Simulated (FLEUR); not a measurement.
# E(M) of GaNi3

Wanted: E(M) for GaNi3, with its minima.

Main program and level: FLEUR MaX-R8.1; PBE; all-electron FLAPW, Dirac cores, scalar-relativistic bands.

## Step 1: The starting structure

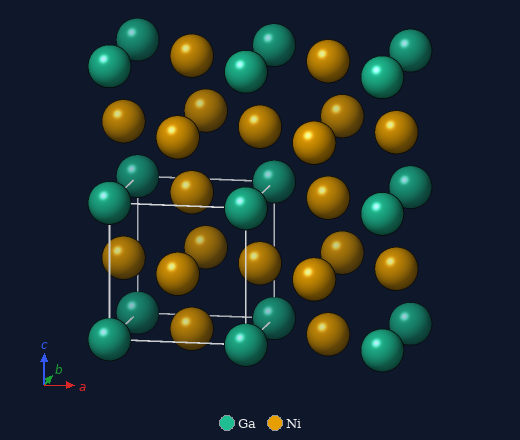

The starting structure, seen slightly off an axis (gallium teal, nickel orange). 2×1×2 cells are drawn. Some periodic images of atoms are drawn too.

Structure file:

```cif
data_structure
_symmetry_space_group_name_H-M 'Pm-3m'
_symmetry_Int_Tables_number 221
_cell_length_a 3.5365
_cell_length_b 3.5365
_cell_length_c 3.5365
_cell_angle_alpha 90.000
_cell_angle_beta 90.000
_cell_angle_gamma 90.000
_cell_volume 44.23
loop_
_atom_site_label
_atom_site_type_symbol
_atom_site_symmetry_multiplicity
_atom_site_Wyckoff_symbol
_atom_site_fract_x
_atom_site_fract_y
_atom_site_fract_z
_atom_site_occupancy
Ga1 Ga 1 a 0.00000 0.00000 0.00000 1
Ni1 Ni 3 c 0.50000 0.00000 0.50000 1
```

The cell comes from a database of computed structures and need not be the stable phase.

## Step 2: Unconstrained state

The free run tells which range of moments is worth scanning.

inpgen writes inp.xml from crystal.txt; cutoffs, mixing, functional, smearing and local orbitals are then set in the file. The k list default-1 (kpts.xml, not shown) is a Γ-centred 10×10×10 mesh; where the ranks do not divide the number of points, some are split in two of half the weight.

File inp.xml:

```
<?xml version="1.0" encoding="UTF-8" standalone="no"?>
<fleurInput fleurInputVersion="0.39">
   <comment>
      GaNi3
   </comment>
   <calculationSetup>
      <cutoffs Kmax="3.6" Gmax="10.8" GmaxXC="10.8" numbands="0"/>
      <scfLoop itmax="120" minDistance="0.00002" maxIterBroyd="15" imix="Anderson" alpha="0.05" precondParam="0.0" spinf="2.0" sdNocoIR="T"/>
      <coreElectrons ctail="T" frcor="F" kcrel="0" coretail_lmax="0"/>
      <xcFunctional name="pbe" relativisticCorrections="F"/>
      <magnetism jspins="2"/>
      <soc l_soc="F" theta="0.0" phi="0.0" spav="F"/>
      <expertModes spex="0" secvar="F"/>
      <geometryOptimization l_f="F" forcealpha="1.0" forcemix="BFGS" epsdisp="0.00001" epsforce="0.00001"/>
      <ldaU l_linMix="F" mixParam="0.05" spinf="1.0"/>
   </calculationSetup>
   <cell>
      <bzIntegration valenceElectrons="67.0" mode="hist" fermiSmearingEnergy="0.00183747">
         <kPointListSelection listName="default-1"/>
         <xi:include xmlns:xi="http://www.w3.org/2001/XInclude" href="kpts.xml"> </xi:include>
      </bzIntegration>
      <xi:include xmlns:xi="http://www.w3.org/2001/XInclude" href="sym.xml"> </xi:include>
      <bulkLattice scale="1.0">
         <bravaisMatrix>
            <row-1>    6.6830890491617030     0.0000000000000000     0.0000000000000000</row-1>
            <row-2>    0.0000000000000000     6.6830890491617030     0.0000000000000000</row-2>
            <row-3>    0.0000000000000000     0.0000000000000000     6.6830890491617030</row-3>
         </bravaisMatrix>
      </bulkLattice>
   </cell>
   <atomSpecies>
      <species name="Gallium (Ga)" element="Ga" atomicNumber="31">
         <mtSphere radius="2.3" gridPoints="761" logIncrement="0.016"/>
         <atomicCutoffs lmax="8" lnonsphr="6"/>
         <electronConfig flipSpins="F">
            <coreConfig>(1s1/2) (2s1/2) (2p1/2) (2p3/2) (3s1/2) (3p1/2) (3p3/2)</coreConfig>
            <valenceConfig>(4s1/2) (3d3/2) (3d5/2) (4p1/2) (4p3/2)</valenceConfig>
            <stateOccupation state="(4p1/2)" spinUp="0.166667" spinDown="0.166667"/>
            <stateOccupation state="(4p3/2)" spinUp="0.333333" spinDown="0.333333"/>
         </electronConfig>
         <energyParameters s="4" p="4" d="3" f="4"/>
      </species>
      <species name="Nickel (Ni1.001" element="Ni" atomicNumber="28">
         <mtSphere radius="2.3" gridPoints="761" logIncrement="0.016"/>
         <atomicCutoffs lmax="8" lnonsphr="6"/>
         <electronConfig flipSpins="F">
            <coreConfig>(1s1/2) (2s1/2) (2p1/2) (2p3/2)</coreConfig>
            <valenceConfig>(3s1/2) (3p1/2) (3p3/2) (4s1/2) (3d3/2) (3d5/2)</valenceConfig>
            <stateOccupation state="(3d3/2)" spinUp="1.6" spinDown="1.6"/>
            <stateOccupation state="(3d5/2)" spinUp="2.9005" spinDown="1.8995"/>
         </electronConfig>
         <energyParameters s="4" p="4" d="3" f="4"/>
         <lo type="SCLO" l="0" n="3" eDeriv="0"/>
         <lo type="SCLO" l="1" n="3" eDeriv="0"/>
      </species>
   </atomSpecies>
   <atomGroups>
      <atomGroup species="Gallium (Ga)">
         <relPos label="                   1">.0000000000 .0000000000 .0000000000</relPos>
         <force calculate="T" relaxXYZ="TTT"/>
      </atomGroup>
      <atomGroup species="Nickel (Ni1.001">
         <relPos label="                   2">1.000/2.000 .0000000000 1.000/2.000</relPos>
         <relPos label="                   3">.0000000000 1.000/2.000 1.000/2.000</relPos>
         <relPos label="                   4">1.000/2.000 1.000/2.000 .0000000000</relPos>
         <force calculate="T" relaxXYZ="TTT"/>
      </atomGroup>
   </atomGroups>
   <output dos="F" band="F" slice="F">
      <bandDOS minEnergy="-.5*Htr" maxEnergy="0.5*Htr" sigma="0.015" storeEVData="T"/>
      <plotting iplot="0" polar="F">
         <plot TwoD="T" vec1="  1.0  0.0  0.0" vec2="  0.0  1.0  0.0" vec3="  0.0  0.0  1.0" zero="  0.0  0.0  0.0" file="plot"/>
      </plotting>
      <moessbauerParams electricFieldGradient="F" isomerShift="F" coreHyperfine="F" valenceHyperfine="F"/>
   </output>
</fleurInput>
```

File crystal.txt:

```
GaNi3
&input film=F cartesian=F /
3.53653842330  0.00000000000  0.00000000000
0.00000000000  3.53653842330  0.00000000000
0.00000000000  0.00000000000  3.53653842330
1.8897261246
1.0 1.0 1.0

4
31 0.00000000000  0.00000000000  0.00000000000
28 0.50000000000  0.00000000000  0.50000000000 : 1.001
28 0.00000000000  0.50000000000  0.50000000000 : 1.001
28 0.50000000000  0.50000000000  0.00000000000 : 1.001

&kpt div1=10 div2=10 div3=10 gamma=T /
```

Command:

```sh
$ OMP_NUM_THREADS=1 inpgen -f crystal.txt > inpgen.log  # inp.xml is then edited as shown
$ OMP_NUM_THREADS=1 mpirun -n 4 fleur_MPI > fleur.log
```

What it wrote:

```text
Welcome to FLEUR        (www.flapw.de)
      MaX-Release 8.1          (www.max-centre.eu)

 ========== k-point set info ==========
 Selected k-point list: default-1
 k-point list type: mesh
 10 x 10 x 10
 Number of k points: 56

 ------------Calculation Setup---------------------------
 Number of MPI-tasks      :            4
 Number of PE/node        :            4
 Number of OMP-threads    :            1
 k-points in parallel     :            4
 pe's per k-point         :            1
 No of k-point loops      :           14
 Eigenvalue solver        :       lapack
 Number of basis functions:          275
 Approximate size of matrices (H+S) per k-point:         0.001 GB
 --------------------------------------------------------
 Iteration:     1   Distance:      22.06624361 me/bohr^3
 Iteration:     2   Distance:      20.36502553 me/bohr^3
 Iteration:     3   Distance:      15.83951641 me/bohr^3
 Iteration:     4   Distance:       6.32952437 me/bohr^3
 Iteration:     5   Distance:       5.57351001 me/bohr^3
 Iteration:     6   Distance:       2.05528468 me/bohr^3
 Iteration:     7   Distance:       2.04506381 me/bohr^3
 Iteration:     8   Distance:       1.16796563 me/bohr^3
 Iteration:     9   Distance:       1.08721208 me/bohr^3
 Iteration:    10   Distance:       0.35548638 me/bohr^3
 Iteration:    11   Distance:       0.36577883 me/bohr^3
 Iteration:    12   Distance:       0.15548099 me/bohr^3
 Iteration:    13   Distance:       0.08724211 me/bohr^3
 Iteration:    14   Distance:       0.04872801 me/bohr^3
 Iteration:    15   Distance:       0.03241592 me/bohr^3
 Iteration:    16   Distance:       0.03120572 me/bohr^3
 Iteration:    17   Distance:       0.02543735 me/bohr^3
 Iteration:    18   Distance:       0.00960956 me/bohr^3
 Iteration:    19   Distance:       0.00368870 me/bohr^3
 Iteration:    20   Distance:       0.00217811 me/bohr^3
 Iteration:    21   Distance:       0.00176139 me/bohr^3
 Iteration:    22   Distance:       0.00034469 me/bohr^3
 Iteration:    23   Distance:       0.00043255 me/bohr^3
 Iteration:    24   Distance:       0.00004776 me/bohr^3
 Iteration:    25   Distance:       0.00000943 me/bohr^3

 ********************************************************************
 Run finished successfully
 Stop message:
   all done
 ********************************************************************

--- out.xml (last complete iteration) ---
<iteration numberForCurrentRun="   25" overallNumber="   25">
         <energyParameters units="Htr">
            <atomicEP atomType="1" spin="1" branch="4s" branchLowest="-4.93" branchHighest="1.13" value="0.0742352748"/>
            <atomicEP atomType="1" spin="1" branch="4p" branchLowest="-3.11" branchHighest="1.77" value="0.2592402192"/>
            <atomicEP atomType="1" spin="1" branch="3d" branchLowest="-9.99" branchHighest="-0.15" value="-0.1846011534"/>
            <atomicEP atomType="1" spin="1" branch="4f" branchLowest="-9.99" branchHighest="3.52" value="0.6050285680"/>
            <atomicEP atomType="2" spin="1" branch="4s" branchLowest="-3.44" branchHighest="1.67" value="0.1972935533"/>
            <atomicEP atomType="2" spin="1" branch="4p" branchLowest="-1.98" branchHighest="2.27" value="0.3380146715"/>
            <atomicEP atomType="2" spin="1" branch="3d" branchLowest="-9.99" branchHighest="0.39" value="0.2816904470"/>
            <atomicEP atomType="2" spin="1" branch="4f" branchLowest="-9.99" branchHighest="3.64" value="0.6582746351"/>
            <loAtomicEP atomType="2" spin="1" branch="3s" branchLowest="-35.43" branchHighest="-3.44" value="-3.4410358554"/>
            <loAtomicEP atomType="2" spin="1" branch="3p" branchLowest="-30.38" branchHighest="-1.98" value="-1.9864039074"/>
            <atomicEP atomType="1" spin="2" branch="4s" branchLowest="-4.93" branchHighest="1.13" value="0.0726437552"/>
            <atomicEP atomType="1" spin="2" branch="4p" branchLowest="-3.11" branchHighest="1.77" value="0.2572896801"/>
            <atomicEP atomType="1" spin="2" branch="3d" branchLowest="-9.99" branchHighest="-0.15" value="-0.1847529175"/>
            <atomicEP atomType="1" spin="2" branch="4f" branchLowest="-9.99" branchHighest="3.52" value="0.6028661402"/>
            <atomicEP atomType="2" spin="2" branch="4s" branchLowest="-3.43" branchHighest="1.68" value="0.1945943028"/>
            <atomicEP atomType="2" spin="2" branch="4p" branchLowest="-1.96" branchHighest="2.27" value="0.3343274431"/>
            <atomicEP atomType="2" spin="2" branch="3d" branchLowest="-9.99" branchHighest="0.40" value="0.2903210761"/>
            <atomicEP atomType="2" spin="2" branch="4f" branchLowest="-9.99" branchHighest="3.64" value="0.6539236052"/>
            <loAtomicEP atomType="2" spin="2" branch="3s" branchLowest="-35.42" branchHighest="-3.43" value="-3.4285763162"/>
            <loAtomicEP atomType="2" spin="2" branch="3p" branchLowest="-30.38" branchHighest="-1.96" value="-1.9742830493"/>
         </energyParameters>
         <bandgap value="0.0013931432" units="eV"/>
         <sumValenceSingleParticleEnergies value="-49.5864025358" units="Htr"/>
         <FermiEnergy value="0.3502727215" units="Htr"/>
         <valenceDensity>
            <mtCharges spin="1">
               <mtCharge atomType="1" total="5.8255121" s="0.4131193" p="0.4099667" d="4.9804754" f="0.0168907"/>
               <mtCharge atomType="2" total="8.7523886" s="1.2163081" p="3.2157189" d="4.3037590" f="0.0127768"/>
            </mtCharges>
            <mtCharges spin="2">
               <mtCharge atomType="1" total="5.8416739" s="0.4125453" p="0.4237692" d="4.9826382" f="0.0176073"/>
               <mtCharge atomType="2" total="8.4851556" s="1.2185208" p="3.2228410" d="4.0270209" f="0.0130064"/>
            </mtCharges>
            <spinDependentCharge spin="1" total="33.8713120" interstitial="1.7886341" mtSpheres="32.0826779"/>
            <spinDependentCharge spin="2" total="33.1286880" interstitial="1.8315474" mtSpheres="31.2971405"/>
            <totalCharge value="67.0000000000"/>
         </valenceDensity>
         <coreStates atomType="     1" atomicNumber=" 31" spin="1" kinEnergy="    924.1668073073" eigValSum="   -555.0380100100" lostElectrons=" 0.000646">
            <state n="1" l="0" j="0.5" energy="-375.3220282743" weight="1.0000000000"/>
            <state n="2" l="0" j="0.5" energy="-45.8590718254" weight="1.0000000000"/>
            <state n="2" l="1" j="0.5" energy="-40.5354166129" weight="1.0000000000"/>
            <state n="2" l="1" j="1.5" energy="-39.5191820204" weight="2.0000000000"/>
            <state n="3" l="0" j="0.5" energy="-4.9277144859" weight="1.0000000000"/>
            <state n="3" l="1" j="0.5" energy="-3.2073525542" weight="1.0000000000"/>
            <state n="3" l="1" j="1.5" energy="-3.0740311083" weight="2.0000000000"/>
         </coreStates>
         <coreStates atomType="     1" atomicNumber=" 31" spin="2" kinEnergy="    924.1669987249" eigValSum="   -555.0385564585" lostElectrons=" 0.000647">
            <state n="1" l="0" j="0.5" energy="-375.3220616107" weight="1.0000000000"/>
            <state n="2" l="0" j="0.5" energy="-45.8591101101" weight="1.0000000000"/>
            <state n="2" l="1" j="0.5" energy="-40.5354650706" weight="1.0000000000"/>
            <state n="2" l="1" j="1.5" energy="-39.5192302887" weight="2.0000000000"/>
            <state n="3" l="0" j="0.5" energy="-4.9277942775" weight="1.0000000000"/>
            <state n="3" l="1" j="0.5" energy="-3.2074363009" weight="1.0000000000"/>
            <state n="3" l="1" j="1.5" energy="-3.0741142556" weight="2.0000000000"/>
         </coreStates>
         <coreStates atomType="     2" atomicNumber=" 28" spin="1" kinEnergy="    677.2237251147" eigValSum="   -427.6828887659" lostElectrons=" 0.000000">
            <state n="1" l="0" j="0.5" energy="-301.0828363873" weight="1.0000000000"/>
            <state n="2" l="0" j="0.5" energy="-35.4276787225" weight="1.0000000000"/>
            <state n="2" l="1" j="0.5" energy="-30.8191340727" weight="1.0000000000"/>
            <state n="2" l="1" j="1.5" energy="-30.1766197917" weight="2.0000000000"/>
         </coreStates>
         <coreStates atomType="     2" atomicNumber=" 28" spin="2" kinEnergy="    677.2849453085" eigValSum="   -427.6626584103" lostElectrons=" 0.000000">
            <state n="1" l="0" j="0.5" energy="-301.0828788537" weight="1.0000000000"/>
            <state n="2" l="0" j="0.5" energy="-35.4214420125" weight="1.0000000000"/>
            <state n="2" l="1" j="0.5" energy="-30.8145585016" weight="1.0000000000"/>
            <state n="2" l="1" j="1.5" energy="-30.1718895212" weight="2.0000000000"/>
         </coreStates>
         <allElectronCharges>
            <spinDependentCharge spin="1" total="57.8713120" interstitial="1.7892176" mtSpheres="56.0820944"/>
            <spinDependentCharge spin="2" total="57.1286880" interstitial="1.8321317" mtSpheres="55.2965562"/>
            <totalCharge value="114.9999999871"/>
         </allElectronCharges>
         <magneticMomentsInMTSpheres units="muBohr">
            <globalMagMoment atomType="1" vec="0.00000   0.00000  -0.01616"/>
            <localMagMoment atomType="1" vec="0.00000   0.00000  -0.01616"/>
            <globalMagMoment atomType="2" vec="0.00000   0.00000   0.26723"/>
            <localMagMoment atomType="2" vec="0.00000   0.00000   0.26723"/>
         </magneticMomentsInMTSpheres>
         <moessbauerParams unitsHFF="kG" unitsIS="e/bohr^3" unitsEFG="Htr/bohr^2">
         </moessbauerParams>
         <totalEnergy value="    -6506.6491435012" units="Htr">
            <sumOfEigenvalues value="    -3725.6996105330">
               <coreElectrons value="-3676.1132079971"/>
               <valenceElectrons value="-49.5864025358"/>
            </sumOfEigenvalues>
            <densityCoulombPotentialIntegral value="-9997.3163820642"/>
            <densityEffectivePotentialIntegral value="-10343.7984521675"/>
            <chargeDenXCDenIntegral value="-266.6314042208"/>
            <FockExchangeEnergyValence value="0.0000000000"/>
            <FockExchangeEnergyCore value="0.0000000000"/>
            <atomTypeDependentContributions atomType="1">
               <electronNucleiInteractionDifferentMTs value="2339.8561963959"/>
               <MadelungTerm value="-13.4008068217"/>
            </atomTypeDependentContributions>
            <atomTypeDependentContributions atomType="2">
               <electronNucleiInteractionDifferentMTs value="5478.1237397715"/>
               <MadelungTerm value="-28.0776468936"/>
            </atomTypeDependentContributions>
            <tkbTimesEntropy value="0.0011005889"/>
            <freeEnergy value="-6506.6502440901"/>
            <extrapolationTo0K value="-6506.6496937956"/>
         </totalEnergy>
         <densityConvergence units="me/bohr^3">
            <chargeDensity spin="1" distance="0.0000076356"/>
            <chargeDensity spin="2" distance="0.0000039047"/>
            <overallChargeDensity distance="0.0000076237"/>
            <spinDensity distance="0.0000094328"/>
         </densityConvergence>
      </iteration>
```

It took 31 s on 4 MPI ranks of Intel Xeon Platinum 8488C (Sapphire Rapids), shared host; peak memory 0.25 GiB.

Spin moment in the muffin-tin sphere by atom:

```csv
atom,spin moment in the muffin-tin sphere (μB)
Ga1,-0.016
Ni2,0.267
Ni3,0.267
Ni4,0.267
```

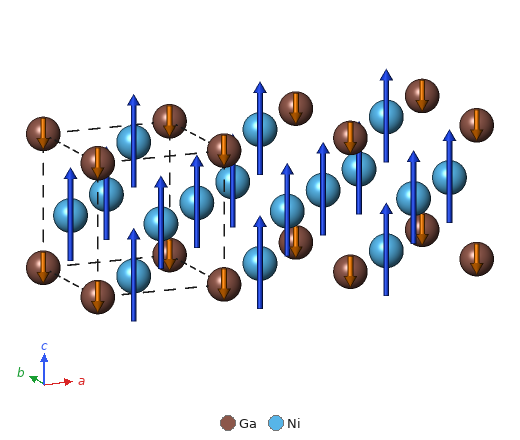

Spin moment in the muffin-tin sphere as arrows, the longest 0.267 μB. Up and down stand for the sign. Arrows give size and sign along the axis of quantisation, drawn up and down the page. Each arrow also spans its atom, so small moments look longer than they are. The two directions have two colours. 3×1×1 cells are drawn. Some periodic images of atoms are drawn too.

This step gave:

* free energy: -177054.9730 eV
* program's band gap on this mesh (in a metal only a level spacing): 0.001393 eV
* magnetization: 0.7426 μB
* final state: ferromagnetic

After 25 cycles the largest moment stands at 0.267 μB.

(Part 1 of 2 ends here.)

[Logs and program files are shortened in this print: banners, set-up blocks, solver, clock and traceback lines can be left out without a mark of their own.]

[Logs are printed without paths, hosts, clocks, repeated set-up lines and the standing remarks that a program may print on its own settings, such as how far it seeks lower states.]

[Hosts, paths, dates, database ids (printed as entryN), source tags and the programs' standing remarks are cut or masked in the printed files.]

[Where a cell is said to come from a database of computed structures, the database is the Materials Project.]
